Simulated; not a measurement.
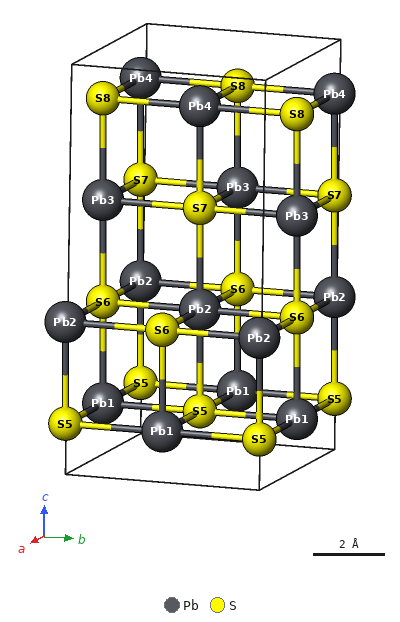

Figure 1. The structure (ball-and-stick view of the cell 2 times as large as that of the calculation, set on its symmetry axes, seen slightly off an axis; atoms are numbered from 1 in the order of the input). An atom can appear more than once, as a periodic image.

## Run report: PbS, single-point calculation

PbS (C2/m, 8 atoms in the cell), computed with DFT, PBE, dispersion d3bj, plane waves, PAW, no spin polarisation.

The structure derives from an entry of the Crystallography Open Database. Some settings of this run were made unusual or wrong on purpose. Figures and captions count atoms from 1; the log counts them from 0 in places.

## Log
```
Warning: basis.ecutwfc = 80 eV is below the records' recommended 420 eV, and the density's cutoff is lower with it unless basis.ecutrho_ratio is high enough to keep the records' density cutoff: compare with a run at a higher cutoff
Engine: dft, x86_64-unknown-linux-gnu
Pseudopotentials: kind: paw
Pseudopotential: Pb, paw, valence charge 14, recommended cutoff 420 eV (normal), Pb.paw
Pseudopotential: S, paw, valence charge 6, recommended cutoff 420 eV (normal), S.paw
Functional definition: PBE
  parameter kappa = 0.804
  parameter beta = 0.06672455060314922
  exchange = pbe_x(kappa = kappa, mu = beta*pi^2/3)
  correlation = pbe_c(beta = beta)
Crystal: 8 atoms, lattice volume = 208.978 Å³
Basis set: ecut = 80 eV, 327 PW (Γ), exchange–correlation on 30×30×72 points (8 copies of the dense FFT grid, shifted against one another)
Bands: 48, of which v1, the nominal top of the filled ones, is band 40 counted from 1 (39 counted from 0)
Symmetry: 4 space group operations
Space group: C2/m (ITA 12), of the structure as read, at distance tolerance 5.9e-5 Å
k-points: 57 of 192
Non-local potential: Pb, projectors of the file, l = 0: 2, l = 1: 2, l = 2: 2, l = 3: 2
Non-local potential: S, projectors of the file, l = 0: 2, l = 1: 2, l = 2: 2
PAW form: soft (Blöchl's): semilocal exchange-correlation on the pseudo side does not see the compensation charge
PAW one-centre angular grid: Pb, 590 points (default); XC on 64 Gauss nodes
PAW one-centre angular grid: S, 110 points (default); XC on 64 Gauss nodes
Initial density: superposition of atomic densities (neutral atoms: chi_scale 0, normalization atom), corrected by the library's trained network
Initial wavefunctions: pseudopotential atomic-orbital guess
Functional: x = pbe(κ = 0.804, μ = 0.2195149727645171), c = pbe(β = 0.06672455060314922)
SCF iter   1: F=—  HF=-50542.982937 eV  |F-HF|=—  |Δ(HF+E_count)|=         —  Δρ=6.46e-1  dr2=8.74e2  ethr=1.77e-3  ⟨swp⟩=6.8  Hψ=12854  notcnv=0  defer=3
preconditioner: auto → Kerker (q_TF=auto, 2.325 Å⁻¹)  [metal: Δε(μ)=0.018 eV  Ē_g=8.896 eV  σ=0.030 eV  W_gap=0.32  n_scr=48 (ndim 8)  ℏωp=23.0 eV  f_vac=0.008  D(μ)=4.09/eV (n_scr^D=26)]
SCF iter   2: F=—  HF=-50292.022775 eV  |F-HF|=—  |Δ(HF+E_count)|=    2.51e2  Δρ=3.85e-1  dr2=3.06e2  ethr=1.77e-3  ⟨swp⟩=3.8  Hψ=9180  notcnv=0  defer=179
preconditioner: auto → Resta (q_TF=auto, 2.325 Å⁻¹)  ε∞=5.1  [insulator: Δε(μ)=0.132 eV  Ē_g=11.334 eV  σ=0.030 eV  W_gap=1.00  n_scr=48 (ndim 8)  ℏωp=23.0 eV  f_vac=0.020 (ignored in choosing the arm: the first look at the density read no void)  D(μ)=0.01/eV (n_scr^D=0)  ε∞_Penn≈5.1]
SCF iter   3: F=—  HF=-50114.439007 eV  |F-HF|=—  |Δ(HF+E_count)|=    1.78e2  Δρ=3.66e-2  dr2=4.98e0  ethr=1.77e-3  ⟨swp⟩=8.1  Hψ=10165  notcnv=0  defer=206
SCF iter   4: F=—  HF=-50112.872895 eV  |F-HF|=—  |Δ(HF+E_count)|=    1.57e0  Δρ=1.55e-2  dr2=8.76e-1  ethr=1.77e-3  ⟨swp⟩=5.1  Hψ=6737  notcnv=0  defer=208
SCF iter   5: F=—  HF=-50112.827280 eV  |F-HF|=—  |Δ(HF+E_count)|=   4.56e-2  Δρ=4.82e-3  dr2=9.22e-2  ethr=1.09e-3  ⟨swp⟩=3.0  Hψ=4473  notcnv=0  defer=186
SCF iter   6: F=—  HF=-50112.833345 eV  |F-HF|=—  |Δ(HF+E_count)|=   6.06e-3  Δρ=2.09e-3  dr2=1.54e-2  ethr=1.15e-4  ⟨swp⟩=5.7  Hψ=5072  notcnv=0  defer=200
SCF iter   7: F=—  HF=-50112.832109 eV  |F-HF|=—  |Δ(HF+E_count)|=   1.24e-3  Δρ=4.39e-4  dr2=8.47e-4  ethr=1.92e-5  ⟨swp⟩=3.2  Hψ=4277  notcnv=0  defer=191
SCF iter   8: F=—  HF=-50112.831901 eV  |F-HF|=—  |Δ(HF+E_count)|=   2.08e-4  Δρ=4.94e-5  dr2=9.88e-6  ethr=1.06e-6  ⟨swp⟩=2.8  Hψ=4929  notcnv=0  defer=129
automatic band count: iteration 8 solves 47 bands in place of 48: the levels show a gap, and the empty bands left out lie too high to hold charge; the band table lists the bands solved (type scf.n_extra_bands for more)
SCF iter   9: F=—  HF=-50113.077437 eV  |F-HF|=—  |Δ(HF+E_count)|=   2.46e-1  Δρ=1.66e-4  dr2=4.43e-5  ethr=1.24e-8  ⟨swp⟩=4.6  Hψ=6690  notcnv=0  defer=128
SCF iter  10: F=—  HF=-50113.077437 eV  |F-HF|=—  |Δ(HF+E_count)|=   3.75e-7  Δρ=1.60e-4  dr2=4.10e-5  ethr=1.24e-8  ⟨swp⟩=1.5  Hψ=2671  notcnv=0  defer=128
SCF iter  11: F=—  HF=-50113.077433 eV  |F-HF|=—  |Δ(HF+E_count)|=   3.71e-6  Δρ=3.44e-5  dr2=1.92e-6  ethr=1.24e-8  ⟨swp⟩=2.3  Hψ=3847  notcnv=0  defer=127
SCF iter  12: F=—  HF=-50113.077433 eV  |F-HF|=—  |Δ(HF+E_count)|=   1.31e-7  Δρ=7.30e-6  dr2=1.03e-7  ethr=2.41e-9  ⟨swp⟩=2.2  Hψ=3366  notcnv=0  defer=125
SCF iter  13: F=-50113.077433 eV  HF=-50113.077433 eV  |F-HF|=3.59e-9  |Δ(HF+E_count)|=   6.72e-9  Δρ=2.98e-6  dr2=1.52e-8  ethr=1.25e-10  ⟨swp⟩=11.3  Hψ=10649  notcnv=0
SCF 1 converged in 13 iterations: F = -50113.077433 eV  dr2 = 1.52e-8
  greatest PAW one-centre occupation: 1.122 electrons in one spin orbital (limit 2), on the Pb atom at site 3 (counted from 0), in its partial waves of l = 2
```

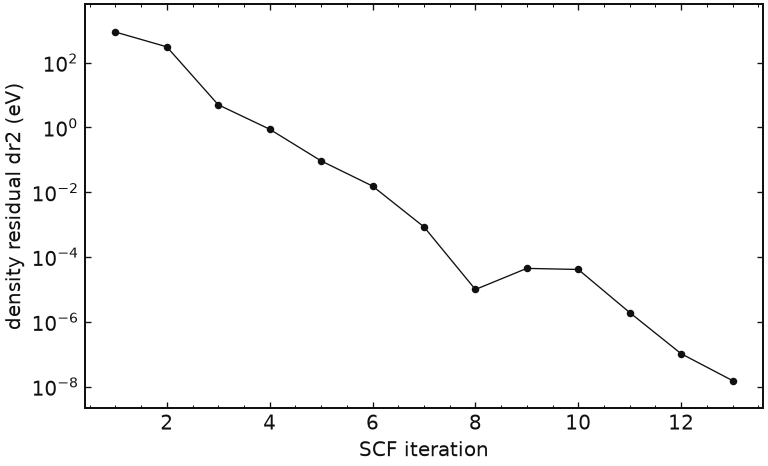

Figure 2. Convergence of the self-consistent field: density residual dr2 against the SCF iteration. The residual comes down, with one marked jump up, by a factor of about 4, at step 9.

```
SCF converged after 13 iterations
Free energy (F): -50113.077433 eV
Harris-Foulkes:  -50113.077433 eV  (|F-HF|=3.59e-9)
Internal energy: -50113.077422 eV  (E = F + TS)
E sigma→0 (E₀):  -50113.077428 eV
Entropy (-TS):   -0.000011 eV (-0.001 meV/atom)
Fermi energy:    10.765172 eV
--- Per-component energies (eV) ---
  E_band       = -104.816660
  E_kinetic    = 1928.849947
  E_local      = -2735.030196  (includes V_loc(G=0)·N_el)
  E_nonlocal   = 709.443782
  E_hartree    = 726.923075
  E_xc         = -1470.690749
  E_vxc        = -1141.967026  (∫ρ·V_xc dr)
  E_paw        = -43218.527713  (= ΣΔE_a)
  E_vpaw       = -319.939168  (= ΣTr[D̂ρ^β])
  E_aug_tail   = -0.020512  (compensation charges beyond the density's cutoff)
  E_ewald      = -6051.249523
  E_disp       = -2.775533  (pairwise vdW)
  E_smearing   = -0.000011  (= −TS)
  E_closure    = -0.000000  (closes the sum)
  Σ components = -50113.077433   (vs F -50113.077433, Δ=0.00e0)
--- Forces (eV/Å), atoms counted from 1 ---
  atom   1  Pb     0.13466458     0.00000000    -0.20024166
  atom   2  Pb    -0.02629049     0.00000000    -0.00207690
  atom   3  Pb     0.02629049     0.00000000     0.00207690
  atom   4  Pb    -0.13466458    -0.00000000     0.20024166
  atom   5  S     -0.17858975     0.00000000     0.03499208
  atom   6  S      0.03429094     0.00000000    -0.01793740
  atom   7  S     -0.03429094    -0.00000000     0.01793740
  atom   8  S      0.17858975    -0.00000000    -0.03499208
  max |Σ_I F_I| component: 2.78e-17 eV/Å
--- Stress (GPa, compression-positive) ---
       -8.028509       0.000000       0.120938
        0.000000      -7.997609       0.000000
        0.120938       0.000000      -3.980722
  P = ⅓ Tr σ = -6.6689 GPa (-66.689 kbar)
--- Band table (eV; the first three rows and the last of 57) ---
  k-point 0: bands = ["-13.2772", "-13.1456", "-13.1371", "-13.0588", "-9.6649", "-7.9631", "-7.7473", "-6.6971", "-6.2683", "-4.8803", "-4.7028", "-4.6343", "-4.6266", "-3.5831", "-3.2865", "-3.0886", "-2.9748", "-2.2147", "-2.1752", "-1.5845", "-1.5480", "-1.4761", "-1.3407", "-1.0222", "0.2352", "0.5168", "2.8506", "3.6340", "5.0237", "7.2287", "7.2549", "7.9793", "8.0393", "8.0546", "8.3989", "8.8423", "8.8671", "9.0285", "9.0721", "9.2250", "12.7519", "12.8951", "14.6154", "14.6536", "14.7070", "14.7257", "14.8870"]
  k-point 1: bands = ["-13.2821", "-13.2166", "-13.0724", "-13.0255", "-7.1509", "-7.0378", "-6.7035", "-6.3992", "-5.8563", "-5.8274", "-5.1674", "-4.7758", "-4.1179", "-3.6110", "-3.4880", "-3.4508", "-2.9784", "-2.9161", "-2.7186", "-2.5070", "-1.6505", "-1.6208", "-1.4904", "-1.3675", "-1.1575", "-1.0140", "0.2926", "1.0955", "6.3517", "7.2972", "7.3036", "7.4429", "7.6101", "7.7075", "8.4547", "8.7591", "8.9279", "8.9480", "9.2329", "9.9157", "12.2514", "13.5831", "13.9212", "14.5276", "14.6427", "14.6936", "14.8037"]
  k-point 2: bands = ["-13.2728", "-13.1312", "-13.1295", "-13.0322", "-8.4470", "-7.7968", "-7.0696", "-6.6490", "-5.8353", "-5.2376", "-4.9456", "-4.4804", "-4.3982", "-3.8194", "-3.5202", "-3.5078", "-3.1313", "-2.5310", "-1.8849", "-1.7880", "-1.6928", "-1.6144", "-1.4538", "-1.2177", "-0.5899", "-0.0999", "0.7670", "1.0003", "5.2940", "7.3777", "7.4381", "8.1415", "8.3217", "8.4184", "8.4995", "8.8343", "8.9704", "9.0393", "9.1037", "9.2331", "12.5825", "12.8172", "13.6253", "13.8471", "14.2512", "14.3650", "14.4366"]
  k-point 56: bands = ["-13.0788", "-13.0502", "-13.0116", "-12.9934", "-9.7193", "-8.6949", "-8.5926", "-8.2808", "-8.1438", "-7.8279", "-6.9169", "-6.8134", "-6.7589", "-6.2275", "-5.8888", "-5.7518", "-5.2256", "-4.8863", "-4.2274", "-4.1821", "-1.9981", "-1.7889", "-1.5304", "-1.4705", "-1.4401", "-1.2930", "-0.8163", "-0.5318", "5.0747", "5.2716", "5.6771", "5.8152", "6.7951", "6.8907", "7.1106", "7.1933", "7.5675", "7.6385", "9.1091", "9.1683", "13.0714", "13.1096", "14.4460", "14.4934", "15.1738", "15.1773", "15.2684"]
```

The run was set up as follows.

## Input
```yaml
crystal:
  lattice:
    - [-2.9671314639, -2.9671314639, 0.0]
    - [2.9671314639, -2.9671314639, 0.0]
    - [-0.4943241019, 0.0, 11.8685258554]
  atoms:
    - { symbol: Pb, position: [0.4895875, 0.5104125, 0.125] }
    - { symbol: Pb, position: [-0.0312375, 0.0312375, 0.375] }
    - { symbol: Pb, position: [0.4479375, 0.5520625, 0.625] }
    - { symbol: Pb, position: [-0.0728875, 0.0728875, 0.875] }
    - { symbol: S, position: [-0.0104125, 0.0104125, 0.125] }
    - { symbol: S, position: [0.4687625, 0.5312375, 0.375] }
    - { symbol: S, position: [-0.0520625, 0.0520625, 0.625] }
    - { symbol: S, position: [0.4271125, 0.5728875, 0.875] }
basis:
  ecutwfc: "80 eV"
kpoints:
  mp_grid: { grid: [8, 8, 3] }
hamiltonian:
  xc: pbe
  dispersion: d3bj
scf:
  occupations: { method: gaussian, width: 0.03 }
  max_iter: 75
output:
  forces: true
  eigenvalues: true
  stress: true
```

Launched with:
```bash
dft run input.yaml --threads 2 --pin off --max-ram 5120MiB --backend cpu --events-out ev --progress --plain --runs-dir out
```

## What the run reported

| quantity | value |
| --- | --- |
| outcome | converged |
| space group (tolerance 0.01 Å) | C2/m (12) |
| electrons treated | 80 |
| free energy | −50113.0774 eV |
| Fermi energy | 10.765 eV |
| gap on the k-point mesh | 0.11 eV |
| pressure | −6.67 GPa |
| largest force (length of the vector) | 0.241 eV/Å |
| hardware | 2 threads of Intel Xeon @ 2.80GHz (Skylake/Cascade Lake), 24 GiB of memory available, shared host |
| wall time | 2.8 s (CPU time 5.2 s) |
| peak memory | 0.41 GiB |

A setting was made wrong on purpose: a cutoff far too low (`basis.ecutwfc`). The plane-wave basis is far from complete, so energies, forces and above all the stress are wrong. The run converged all the same; its numbers are those of the faulty input and shouldn't be used. The program warns: the cutoff is below the recommended one.
